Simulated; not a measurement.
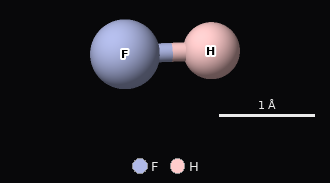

The input geometry (ball-and-stick view, seen at a tilt).

# Single-point calculation, with input and output: HF

The run: single-point calculation of HF. Method and program: RKS B3LYP-D4/def2-TZVPP.

The geometry comes from this level: PBE0-D4/def2-TZVP.

The input
```yaml
crystal:
  periodic: [false, false, false]
  atoms:
    - {symbol: F, position_ang: [2.301393, -1.202160, -1.298022]}
    - {symbol: H, position_ang: [1.979096, -0.565630, -0.717209]}
basis:
  gaussian: {orbitals: def2-TZVPP}
hamiltonian: {xc: {name: B3LYP}, dispersion: d4}
```

Hardware: 8 threads of Arm Neoverse V1, 23 GiB of memory available, shared host.

Launched with:
```bash
dft run in.yaml --threads 8 --pin off --events-out ev --progress --plain --max-ram 19148MiB
```

The program's output
```
Functional definition: B3LYP
  name "B3LYP"
  cite "Stephens, Devlin, Chabalowski & Frisch, J. Phys. Chem. 98, 11623 (1994) doi:10.1021/j100096a001"
  cite "Becke, Phys. Rev. A 38, 3098 (1988) doi:10.1103/PhysRevA.38.3098"
  cite "Lee, Yang & Parr, Phys. Rev. B 37, 785 (1988) doi:10.1103/PhysRevB.37.785"
  cite "Vosko, Wilk & Nusair, Can. J. Phys. 58, 1200 (1980) doi:10.1139/p80-159"
  parameter a0 = 0.2
  parameter ax = 0.72
  parameter ac = 0.81
  exchange = (1 - a0 - ax)*slater_x + ax*b88_x + a0*exact_x
  correlation = (1 - ac)*vwn_rpa_c + ac*lyp_c
215 factors; their error is unknown
mean field evaluation 1: about -2732.9934 eV, gradient 3.4e1 eV
mean field evaluation 2: about -2730.8808 eV, gradient 5.3e1 eV
mean field evaluation 4: about -2734.5351 eV, gradient 1.2e-1 eV
mean field evaluation 8: about -2734.5463 eV, gradient 6.6e-3 eV
mean field -2734.54625304 eV, -100.4927212571 hartree, gradient 1.9e-5 eV, S^2 0.000000; 0 other end points of the search recorded, 0 dependent functions left out
reference -2734.54634387 eV, -100.4927245953 hartree; 5, 5 occupied and 40, 40 virtual orbitals, 215 factors
Total energy: -2734.54933355 eV, -100.4928344639 hartree
```

Results in brief

| quantity | value |
| --- | --- |
| outcome | converged |
| total energy | −2734.5493 eV |
| mean-field energy | −2734.5463 eV |
| dispersion energy | −0.0030 eV |
| SCF solution under orbital rotations | stable |
| peak memory | 0.55 GiB |

Cost: the B3LYP-D4/def2-TZVPP run behind this (2 atoms in its input) took 0.15 s of wall time on 8 threads of Arm Neoverse V1. The machine was shared, so the time is rough. The program was a development build.
